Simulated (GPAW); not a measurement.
# Momentum dependence of losses in BeSe

BeSe (space group F4̄3m, No. 216), with a = 5.070 Å. GPAW computed the loss function with PBE in the random-phase approximation, with local fields, on 12 × 12 × 12 k-points and with Lorentzian lines of 0.30 eV full width. Each curve belongs to one momentum that the fast electron hands over, and is widened by a Gaussian of 0.8 eV, much as a spectrometer would do.

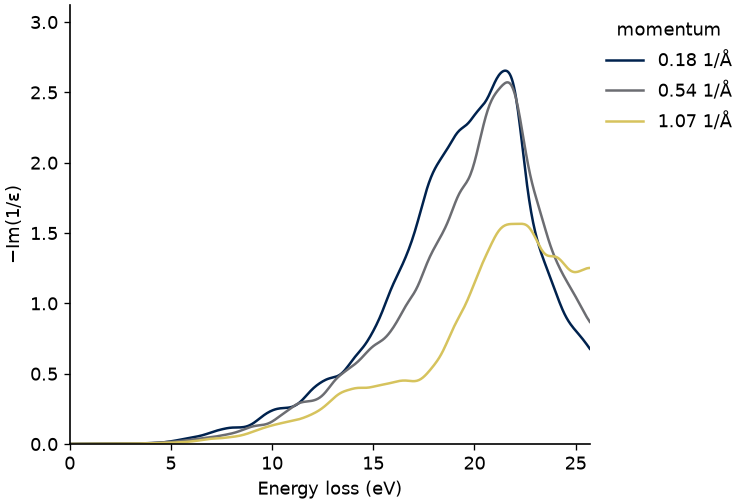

| momentum (1/Å) | highest point (eV) | its height |
| --- | --- | --- |
| 0.18 | 21.5 | 2.65 |
| 0.54 | 21.7 | 2.57 |
| 1.07 | 22.3 | 1.57 |

The highest point moves up with momentum, from 21.5 to 22.3 eV. Its height falls with each step. The momentum points along a body diagonal of the cube.

Small ripples in the curves can come from the mesh.

Measured cost of this study's runs, whether or not they are used above (GPAW, PBE, BeSe, 2 atoms, cutoff 500 eV), all on 1 thread of Arm Neoverse V2, shared host:

| run | k-mesh | local-field cutoff | wall time |
| --- | --- | --- | --- |
| SCF | 8×8×8 | – | 3.5 s |
| states at fixed density | 12×12×12 | – | 19 s |
| loss spectrum | 12×12×12 | 60 eV | 13 s |

Each time is that of one step. Some steps read the files of earlier runs, which need not all be listed here.
